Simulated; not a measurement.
## C: single-point calculation

- system: C (P6₃/mmc, 4 atoms in the cell)
- method: DFT PBE, scalar-relativistic, plane waves, PAW, no spin polarisation

The structure derives from an entry of the Crystallography Open Database. Figures and captions count atoms from 1; the log counts them from 0 in places.

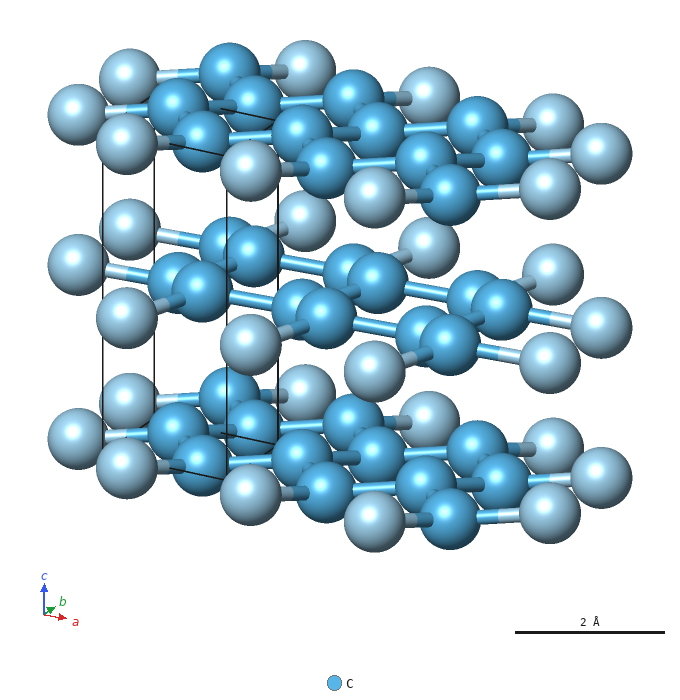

The structure (ball-and-stick view of the cell of the calculation, repeated 3 × 2 × 1, seen slightly off an axis; neighbours outside the cell are drawn fainter). Near neighbours in the crystal (not all of them lie inside the picture): C has 3 C at 1.41 Å.

## Input
```yaml
crystal:
  lattice:
    - [2.4301752657, 0.0, 0.0]
    - [-1.2150876329, 2.1045935158, 0.0]
    - [0.0, 0.0, 4.4652040333]
  atoms:
    - { symbol: C, position: [0.3333333333, 0.6666666667, 0.018476459] }
    - { symbol: C, position: [0.6666666667, 0.3333333333, 0.518476459] }
    - { symbol: C, position: [0.3333333333, 0.6666666667, 0.481523541] }
    - { symbol: C, position: [0.6666666667, 0.3333333333, 0.981523541] }
basis:
  ecutwfc: 520.0
kpoints:
  mp_grid: { grid: [12, 12, 6] }
hamiltonian:
  xc: pbe
scf:
  occupations: { method: gaussian, width: 0.05 }
output:
  forces: true
  stress: true
  eigenvalues: true
  write_density: true
  write_potential: true
  elf: true
  volumetric_format: npy
```

Run as:
```bash
dft run input.yaml --threads 1 --pin off --max-ram 2048MiB --backend cpu --events-out ev --progress --plain --runs-dir out
```

## Output
```
Engine: dft, x86_64-unknown-linux-gnu
Pseudopotentials: kind: paw
Pseudopotential: C, paw, valence charge 4, recommended cutoff 420 eV (normal), C.paw
Functional definition: PBE
  parameter kappa = 0.804
  parameter beta = 0.06672455060314922
  exchange = pbe_x(kappa = kappa, mu = beta*pi^2/3)
  correlation = pbe_c(beta = beta)
Crystal: 4 atoms, lattice volume = 22.837 Å³
Basis set: ecut = 520 eV, 647 PW (Γ), exchange–correlation on 40×40×72 points (8 copies of the dense FFT grid, shifted against one another)
Bands: 12, of which v1, the nominal top of the filled ones, is band 8 counted from 1 (7 counted from 0)
Symmetry: 24 space group operations
Space group: P63/mmc (ITA 194), of the structure as read, at distance tolerance 2.8e-5 Å
k-points: 76 of 864
Non-local potential: C, projectors of the file, l = 0: 2, l = 1: 2, l = 2: 1
PAW form: soft (Blöchl's): semilocal exchange-correlation on the pseudo side does not see the compensation charge
PAW one-centre angular grid: C, 110 points (default); XC on 64 Gauss nodes
Initial density: superposition of atomic densities (neutral atoms: chi_scale 0, normalization atom), corrected by the library's trained network
Initial wavefunctions: pseudopotential atomic-orbital guess
Functional: x = pbe(κ = 0.804, μ = 0.2195149727645171), c = pbe(β = 0.06672455060314922)
SCF iter   1: F=—  HF=-1001.214144 eV  |F-HF|=—  |Δ(HF+E_count)|=         —  Δρ=4.88e-3  dr2=1.69e-3  ethr=1.77e-3  ⟨swp⟩=5.8  Hψ=5379  notcnv=0
preconditioner: auto → none  [insulator: Δε(μ)=0.227 eV  Ē_g=16.622 eV  σ=0.050 eV  W_gap=1.00  n_scr=2 (ndim 8)  ℏωp=31.1 eV  f_vac=0.000  D(μ)=0.00/eV (n_scr^D=0)  ε∞_Penn≈4.5]
SCF iter   2: F=—  HF=-1001.215222 eV  |F-HF|=—  |Δ(HF+E_count)|=   1.08e-3  Δρ=2.52e-3  dr2=4.45e-4  ethr=1.06e-5  ⟨swp⟩=2.2  Hψ=1996  notcnv=0
SCF iter   3: F=—  HF=-1001.215693 eV  |F-HF|=—  |Δ(HF+E_count)|=   4.71e-4  Δρ=1.16e-4  dr2=1.68e-6  ethr=2.78e-6  ⟨swp⟩=2.1  Hψ=1502  notcnv=0
SCF iter   4: F=—  HF=-1001.215710 eV  |F-HF|=—  |Δ(HF+E_count)|=   1.69e-5  Δρ=3.01e-5  dr2=7.74e-8  ethr=1.05e-8  ⟨swp⟩=2.4  Hψ=1523  notcnv=0
iter 5 did not close the SCF: its close was put off for the readings that it lacked (scf_convergence_deferred on its scf_iter line)
SCF iter   5: F=-1001.215710 eV  HF=-1001.215710 eV  |F-HF|=2.04e-9  |Δ(HF+E_count)|=   1.18e-7  Δρ=2.82e-6  dr2=8.15e-10  ethr=4.84e-10  ⟨swp⟩=2.1  Hψ=1504  notcnv=0
SCF iter   6: F=-1001.215710 eV  HF=-1001.215710 eV  |F-HF|=2.27e-13  |Δ(HF+E_count)|=   2.28e-9  Δρ=4.92e-7  dr2=2.08e-11  ethr=5.09e-12  ⟨swp⟩=5.3  Hψ=4799  notcnv=0
SCF 1 converged in 6 iterations: F = -1001.215710 eV  dr2 = 2.08e-11
  greatest PAW one-centre occupation: 0.682 electrons in one spin orbital (limit 2), on the C atom at site 2 (counted from 0), in its partial waves of l = 0
```

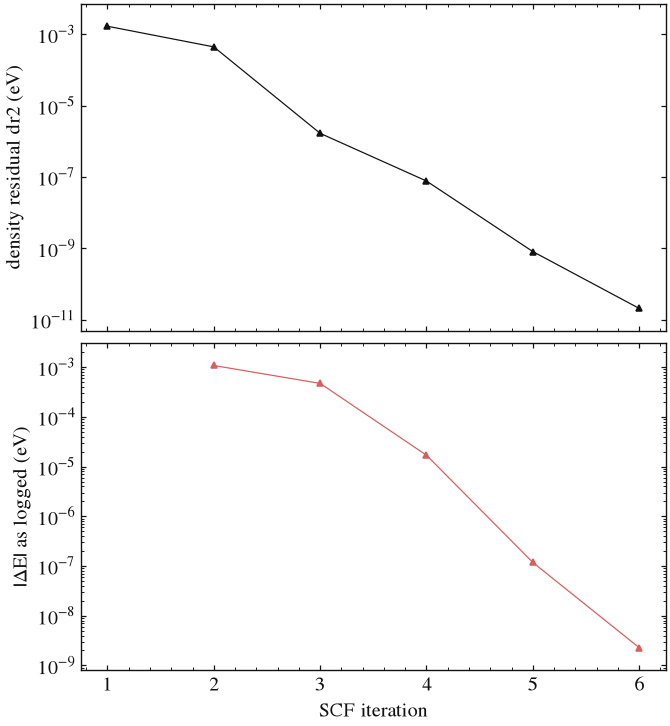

Convergence of the self-consistent field: density residual dr2 and size of the energy change against the SCF iteration. The residual falls at every step.

```
SCF converged after 6 iterations
Free energy (F): -1001.215710 eV
Harris-Foulkes:  -1001.215710 eV  (|F-HF|=2.27e-13)
Internal energy: -1001.215708 eV  (E = F + TS)
E sigma→0 (E₀):  -1001.215709 eV
Entropy (-TS):   -0.000003 eV (-0.001 meV/atom)
Fermi energy:    14.386851 eV
--- Per-component energies (eV) ---
  E_band       = 59.847044
  E_kinetic    = 377.696873
  E_local      = -291.340637  (includes V_loc(G=0)·N_el)
  E_nonlocal   = 111.255939
  E_hartree    = 67.131810
  E_xc         = -196.529219
  E_vxc        = -243.973394  (∫ρ·V_xc dr)
  E_paw        = -398.072296  (= ΣΔE_a)
  E_vpaw       = -28.055347  (= ΣTr[D̂ρ^β])
  E_aug_tail   = 0.000021  (compensation charges beyond the density's cutoff)
  E_ewald      = -671.358198
  E_smearing   = -0.000003  (= −TS)
  E_closure    = -0.000000  (closes the sum)
  Σ components = -1001.215710   (vs F -1001.215710, Δ=0.00e0)
--- Forces (eV/Å), atoms counted from 1 ---
  atom   1  C      0.00000000     0.00000000     1.84354340
  atom   2  C     -0.00000000    -0.00000000     1.84354340
  atom   3  C      0.00000000     0.00000000    -1.84354340
  atom   4  C     -0.00000000    -0.00000000    -1.84354340
  max |Σ_I F_I| component: 2.22e-16 eV/Å
--- Stress (GPa, compression-positive) ---
       39.910375       0.000000       0.000000
        0.000000      39.910375       0.000000
        0.000000       0.000000      74.266639
  P = ⅓ Tr σ = 51.3625 GPa (513.625 kbar)
--- Band table (eV; the first three rows and the last of 76) ---
  k-point 0: bands = ["-8.6554", "-5.0005", "1.0956", "9.6837", "9.6837", "10.8124", "10.8124", "12.0520", "19.9734", "20.6565", "20.6565", "22.5058"]
  k-point 1: bands = ["-8.5025", "-5.4587", "1.8579", "9.7522", "9.7522", "10.7285", "10.7285", "10.9610", "20.6101", "20.7639", "20.7639", "22.3599"]
  k-point 2: bands = ["-8.0509", "-6.3977", "3.6950", "8.6297", "9.9440", "9.9440", "10.5063", "10.5063", "21.0667", "21.0667", "21.6758", "21.9818"]
  k-point 75: bands = ["-0.0187", "-0.0187", "0.0418", "0.0418", "2.1706", "2.1706", "11.8259", "11.8259", "14.9480", "14.9480", "24.0060", "24.0060"]
```

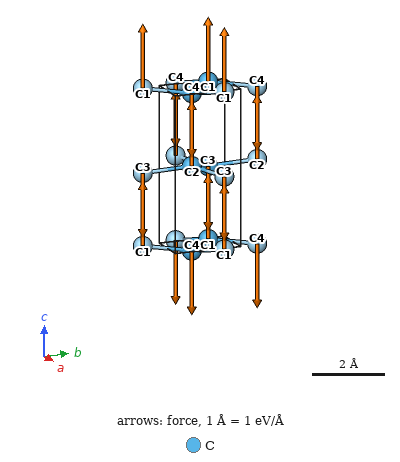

Forces on the atoms as orange arrows (ball-and-stick view of the cell of the calculation, seen slightly off an axis; neighbours outside the cell are drawn fainter; atoms are numbered from 1 in the order of the input). The largest act on all 4 C atoms (1.84 eV/Å). The geometry is not a stationary point of this energy.

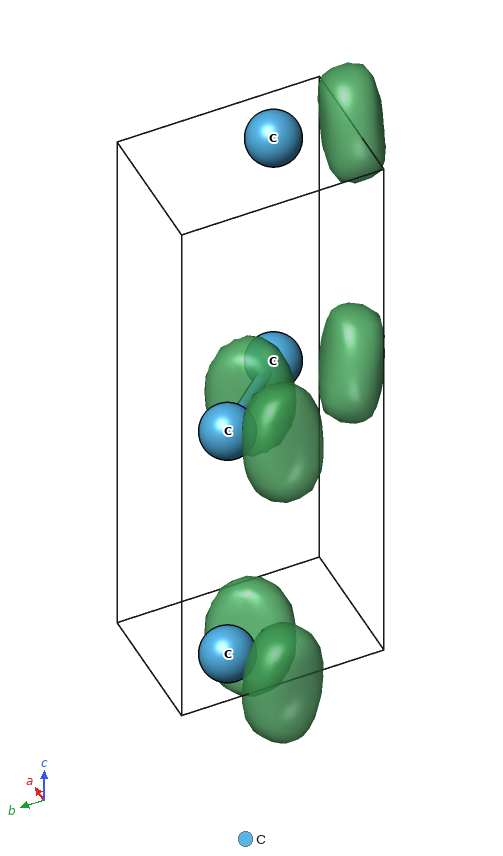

Isosurface of the electron localisation function at 0.8 (green), seen at an oblique angle. Only the valence region is drawn (cores and ρ < 0.01 e/Å³ removed). Sticks mark near contacts. The outline is the cell set on symmetry axes. Profiles from the grid: C–C (1.41 Å): the ELF peaks at about 0.95 between the atoms, as expected for localised, shared-pair bonding. In a PAW calculation such maps are meaningful between the atoms, not at the nuclei.

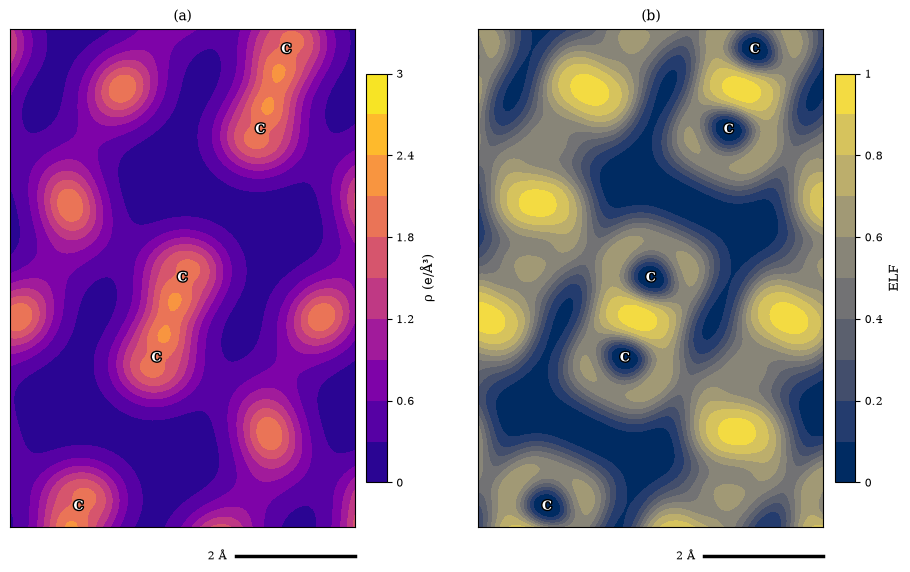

(a) valence pseudo-density; (b) electron localisation function on the (111) plane of the conventional cell. Atoms in the plane: C. C–C (1.41 Å): ρ at the midpoint is about 2.1 e/Å³; the ELF peaks at about 0.95 between the atoms (a covalent bond). Away from the nuclei the density in this plane falls to 0.08 e/Å³ at its lowest.

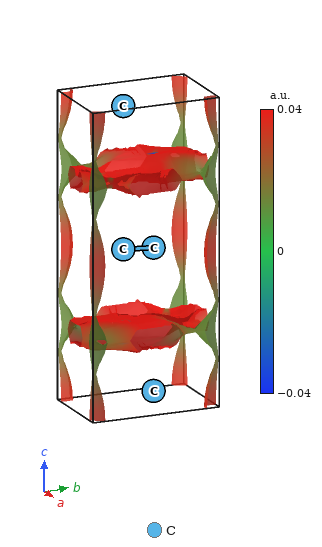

Non-covalent interaction (NCI) plot: the surface where the reduced density gradient is 0.5, for densities under 0.05 a.u., coloured by sign(λ₂)ρ; seen slightly off an axis. The outline is the cell set on symmetry axes. Extended surface: van der Waals contact with attractive (blue) spots.

## Key numbers

| quantity | value |
| --- | --- |
| outcome | converged |
| space group (tolerance 0.01 Å) | P6₃/mmc (194) |
| electrons treated | 16 |
| free energy | −1001.2157 eV |
| Fermi energy | 14.387 eV |
| gap on the k-point mesh | 0.23 eV |
| pressure | 51.36 GPa |
| largest force (length of the vector) | 1.844 eV/Å |
| hardware | 1 thread of Intel Xeon @ 2.50GHz (Skylake/Cascade Lake), 32 GiB of memory available, shared host |
| wall time | 2.8 s |
| peak memory | 0.36 GiB |
